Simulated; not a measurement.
**Single-point calculation of Mo$_{3}$Si**

Mo$_{3}$Si (8 atoms in the cell), computed with DFT, r2SCAN, plane waves, PAW, no spin polarisation.

The structure derives from a Materials Project entry. Figures and captions count atoms from 1; the log counts them from 0 in places.

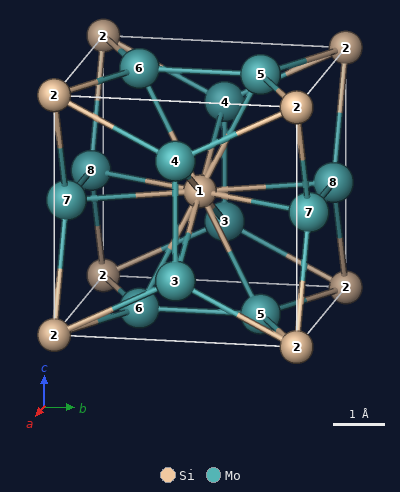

*The input geometry (ball-and-stick view of the cell of the calculation, seen slightly off an axis; atoms are numbered from 1 in the order of the input). An atom can appear more than once, as a periodic image.*

Near neighbours in the periodic cell (some may lie outside the picture): Si has 12 Mo at 2.73 Å; Mo has 2 Mo at 2.44 Å and 4 Si at 2.73 Å.

**Input file**
```yaml
crystal:
  lattice:
    - [4.8849994621, 0.0, 0.0]
    - [0.0, 4.8849994621, 0.0]
    - [0.0, 0.0, 4.8849994621]
  atoms:
    - { symbol: Si, position: [0.5, 0.5, 0.5] }
    - { symbol: Si, position: [0.0, 0.0, 0.0] }
    - { symbol: Mo, position: [0.0, 0.5, 0.25] }
    - { symbol: Mo, position: [0.0, 0.5, 0.75] }
    - { symbol: Mo, position: [0.5, 0.75, 0.0] }
    - { symbol: Mo, position: [0.5, 0.25, 0.0] }
    - { symbol: Mo, position: [0.75, 0.0, 0.5] }
    - { symbol: Mo, position: [0.25, 0.0, 0.5] }
basis:
  ecutwfc: 500
  xc_grid: 2
kpoints:
  mp_grid: { grid: [8, 8, 8] }
hamiltonian:
  xc: r2scan
scf:
  occupations: { method: gaussian, width: 0.1 }
output:
  forces: true
  eigenvalues: true
  stress: true
```

Run on 1 thread of Arm Neoverse V2, 24 GiB of memory available, shared host.

Run as:
```bash
dft run input.yaml --threads 1 --pin off --max-ram 3072MiB --backend cpu --events-out ev --progress --plain --runs-dir out
```

**Output**
```
Engine: dft, aarch64-unknown-linux-gnu
Pseudopotentials: kind: paw
Pseudopotential: Si, paw, valence charge 4, recommended cutoff 500 eV (meta_gga), Si.paw
Pseudopotential: Mo, paw, valence charge 14, recommended cutoff 500 eV (meta_gga), Mo.paw
Functional definition: r2SCAN
  parameter k0 = 0.174
  parameter k1 = 0.065
  parameter a1 = 4.9479
  exchange = r2scan_x(k0 = k0, k1 = k1, a1 = a1)
  correlation = r2scan_c
Crystal: 8 atoms, lattice volume = 116.572 Å³
Basis set: ecut = 500 eV, 2945 PW (Γ), exchange–correlation on 72×72×72 points (8 copies of the dense FFT grid, shifted against one another)
Bands: 56, of which v1, the nominal top of the filled ones, is band 46 counted from 1 (45 counted from 0)
Symmetry: 48 space group operations
Space group: Pm-3n (ITA 223), of the structure as read, at distance tolerance 4.9e-5 Å
k-points: 35 of 512
Non-local potential: Si, projectors of the file, l = 0: 2, l = 1: 2, l = 2: 2
Non-local potential: Mo, projectors of the file, l = 0: 3, l = 1: 2, l = 2: 2, l = 3: 1
PAW form: soft (Blöchl's): semilocal exchange-correlation on the pseudo side does not see the compensation charge
PAW frozen core: Si, regenerated for the run's functional (the file was generated under x = pbe(κ = 0.804, μ = 0.2195149727645171), c = pbe(β = 0.06672455060314922))
PAW frozen core: Mo, regenerated for the run's functional (the file was generated under x = pbe(κ = 0.804, μ = 0.2195149727645171), c = pbe(β = 0.06672455060314922))
PAW one-centre angular grid: Si, 302 points (default); XC on 160 Gauss nodes
PAW one-centre angular grid: Mo, 590 points (default); XC on 160 Gauss nodes
Initial density: superposition of atomic densities (neutral atoms: chi_scale 0, normalization atom), corrected by the library's trained network
Initial wavefunctions: pseudopotential atomic-orbital guess
Functional: x = r2scan, c = r2scan; τ floored in thin density (d = 2e-4 eV/Å³)
SCF iter   1: F=—  HF=-31086.331076 eV  |F-HF|=—  |Δ(HF+E_count)|=         —  Δρ=1.02e-2  dr2=7.35e-2  dr2_τ=1.18e-1  ethr=1.77e-3  ⟨swp⟩=5.4  Hψ=6907  notcnv=0
preconditioner: auto → Kerker (q_TF=auto, 2.623 Å⁻¹)  [metal: Δε(μ)=0.008 eV  Ē_g=5.629 eV  σ=0.100 eV  W_gap=0.04  n_scr=32 (ndim 8)  ℏωp=22.8 eV  f_vac=0.000  D(μ)=4.29/eV (n_scr^D=32)]
SCF iter   2: F=—  HF=-31086.364833 eV  |F-HF|=—  |Δ(HF+E_count)|=   3.38e-2  Δρ=5.74e-3  dr2=2.09e-2  dr2_τ=8.34e-4  ethr=7.99e-5  ⟨swp⟩=2.3  Hψ=3316  notcnv=0
SCF iter   3: F=—  HF=-31086.364334 eV  |F-HF|=—  |Δ(HF+E_count)|=   4.99e-4  Δρ=8.06e-4  dr2=5.39e-4  dr2_τ=2.04e-5  ethr=2.27e-5  ⟨swp⟩=2.3  Hψ=3223  notcnv=0
SCF iter   4: F=—  HF=-31086.364418 eV  |F-HF|=—  |Δ(HF+E_count)|=   8.42e-5  Δρ=1.79e-4  dr2=3.08e-5  dr2_τ=1.26e-6  ethr=5.86e-7  ⟨swp⟩=2.0  Hψ=2601  notcnv=0
SCF iter   5: F=—  HF=-31086.364426 eV  |F-HF|=—  |Δ(HF+E_count)|=   7.88e-6  Δρ=2.57e-5  dr2=6.17e-7  dr2_τ=2.89e-8  ethr=3.34e-8  ⟨swp⟩=2.0  Hψ=2627  notcnv=0
SCF iter   6: F=-31086.364426 eV  HF=-31086.364426 eV  |F-HF|=2.57e-9  |Δ(HF+E_count)|=   2.47e-8  Δρ=4.00e-6  dr2=1.45e-8  dr2_τ=4.43e-9  ethr=1.09e-10  ⟨swp⟩=9.3  Hψ=8052  notcnv=0
SCF 1 converged in 6 iterations: F = -31086.364426 eV  dr2 = 1.45e-8
  greatest PAW one-centre occupation: 0.997 electrons in one spin orbital (limit 2), on the Mo atom at site 5 (counted from 0), in its partial waves of l = 0
SCF converged after 6 iterations
Free energy (F): -31086.364426 eV
Harris-Foulkes:  -31086.364426 eV  (|F-HF|=2.57e-9)
Internal energy: -31086.343043 eV  (E = F + TS)
E sigma→0 (E₀):  -31086.353735 eV
Entropy (-TS):   -0.021383 eV (-2.673 meV/atom)
Fermi energy:    19.807858 eV
--- Per-component energies (eV) ---
  E_band       = -417.682759
  E_kinetic    = 2740.056517
  E_local      = -5490.686928  (includes V_loc(G=0)·N_el)
  E_nonlocal   = 904.384625
  E_hartree    = 1922.417533
  E_xc         = -1180.670509
  E_vxc        = -1647.749741  (∫ρ·V_xc dr)
  E_paw        = -20344.446720  (= ΣΔE_a)
  E_vpaw       = -875.163207  (= ΣTr[D̂ρ^β])
  E_aug_tail   = -0.000015  (compensation charges beyond the density's cutoff)
  E_vtau       = 106.640052  (kinetic-family band-sum trace: ∫τ·v_τ [+ j·A + Jᵃ·Aᵃ] dr)
  E_ewald      = -9635.917458
  E_core_change = -1.480088  (= ΣΔE_core)
  E_smearing   = -0.021383  (= −TS)
  E_closure    = 0.000000  (closes the sum)
  Σ components = -31086.364426   (vs F -31086.364426, Δ=0.00e0)
--- Forces (eV/Å), atoms counted from 1 ---
  atom   1  Si    -0.00000000     0.00000000     0.00000000
  atom   2  Si    -0.00000000     0.00000000     0.00000000
  atom   3  Mo    -0.00000000     0.00000000     0.00000000
  atom   4  Mo    -0.00000000     0.00000000     0.00000000
  atom   5  Mo    -0.00000000    -0.00000000     0.00000000
  atom   6  Mo     0.00000000     0.00000000     0.00000000
  atom   7  Mo    -0.00000000    -0.00000000    -0.00000000
  atom   8  Mo    -0.00000000     0.00000000     0.00000000
  max |Σ_I F_I| component: 4.34e-17 eV/Å
--- Stress (GPa, compression-positive) ---
       -0.006044       0.000000       0.000000
       -0.000000      -0.006044       0.000000
        0.000000       0.000000      -0.006044
  P = ⅓ Tr σ = -0.0060 GPa (-0.060 kbar)
--- Band table (eV; the first three rows and the last of 35) ---
  k-point 0: bands = ["-43.4864", "-43.3570", "-43.3570", "-42.9970", "-42.9970", "-42.9970", "-18.0435", "-18.0435", "-17.8228", "-17.0010", "-17.0010", "-17.0010", "-16.4661", "-16.4661", "-16.4661", "-16.4319", "-16.4319", "-16.4319", "-16.2972", "-16.2972", "-16.2972", "-15.4791", "-15.4791", "-15.4791", "8.6612", "10.4108", "14.1335", "14.1335", "14.1335", "14.5802", "14.5802", "14.5802", "14.8658", "14.8658", "15.3500", "16.5334", "16.5334", "16.5334", "16.6551", "17.4803", "17.4803", "17.4803", "18.1249", "18.1249", "21.1471", "21.1471", "21.1471", "22.1709", "22.2896", "22.2896", "22.6196", "22.6196", "22.6196", "22.6832", "22.6832", "22.6982"]
  k-point 1: bands = ["-43.4785", "-43.3608", "-43.3469", "-43.0125", "-42.9970", "-42.9970", "-18.0404", "-17.9982", "-17.7917", "-16.9983", "-16.9983", "-16.9758", "-16.5019", "-16.5019", "-16.4598", "-16.4520", "-16.3913", "-16.3913", "-16.3049", "-16.3049", "-16.3038", "-15.5844", "-15.4794", "-15.4794", "8.7703", "10.3714", "14.1837", "14.1837", "14.2212", "14.3402", "14.6469", "14.6469", "14.7986", "15.2069", "15.4842", "16.2542", "16.4248", "16.4248", "16.7005", "17.4718", "17.5984", "17.5984", "18.1905", "18.2205", "20.9022", "21.0384", "21.0384", "22.0115", "22.1219", "22.2808", "22.4596", "22.4596", "22.5295", "22.6097", "22.6097", "22.7412"]
  k-point 2: bands = ["-43.4584", "-43.3715", "-43.3153", "-43.0562", "-42.9970", "-42.9970", "-18.0310", "-17.9600", "-17.6061", "-16.9923", "-16.9923", "-16.9067", "-16.5362", "-16.5362", "-16.5095", "-16.4417", "-16.3476", "-16.3476", "-16.3223", "-16.3208", "-16.3208", "-15.8782", "-15.4800", "-15.4800", "9.0715", "10.2737", "13.7308", "14.3165", "14.3165", "14.3852", "14.7933", "14.7933", "15.0087", "15.5431", "15.8612", "16.0536", "16.3199", "16.3199", "16.8274", "17.4354", "17.6799", "17.6799", "18.2562", "18.3791", "20.1148", "20.8293", "20.8293", "21.6619", "21.8248", "21.9946", "22.0602", "22.0602", "22.4075", "22.5196", "22.5196", "22.9719"]
  k-point 34: bands = ["-43.2025", "-43.2025", "-43.2025", "-43.2025", "-43.2025", "-43.2025", "-16.9019", "-16.9019", "-16.8765", "-16.8765", "-16.8765", "-16.8765", "-16.8765", "-16.8765", "-16.4631", "-16.4631", "-16.4631", "-16.4631", "-16.4631", "-16.4631", "-16.3818", "-16.3818", "-16.3818", "-16.3818", "10.7334", "10.7334", "14.6841", "14.6841", "14.6841", "14.6841", "14.6841", "14.6841", "16.4774", "16.4774", "16.4774", "16.4774", "16.4774", "16.4774", "17.9759", "17.9759", "17.9759", "17.9759", "18.4798", "18.4798", "18.4798", "18.4798", "18.4798", "18.4798", "21.1254", "21.1254", "21.1254", "21.1254", "21.1254", "21.1254", "22.1740", "22.1740"]
```

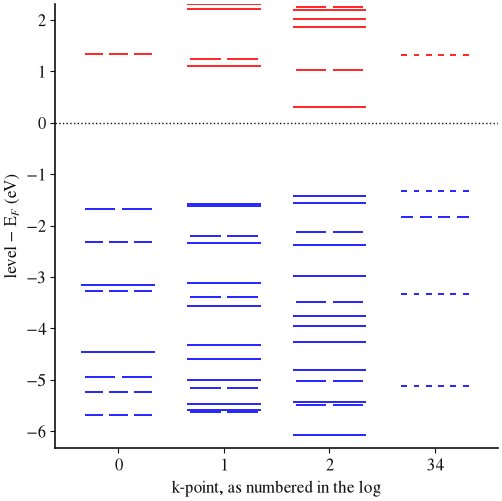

*Kohn–Sham levels near the Fermi level (dotted) at the few k-points that the log prints; levels within 0.02 eV of each other stand side by side.*

The system is metallic on the full mesh.

**Summary**

- outcome: converged
- space group (tolerance 0.01 Å): Pm-3n (223)
- electrons treated: 92
- free energy: −31086.3644 eV
- Fermi energy: 19.808 eV
- gap on the k-point mesh: none (metallic)
- pressure: −0.01 GPa
- largest force (length of the vector): under 0.001 eV/Å
- wall time: 21 s
- peak memory: 0.51 GiB

**Remarks**

Settings chosen away from the usual ones: basis.xc_grid set to 2.
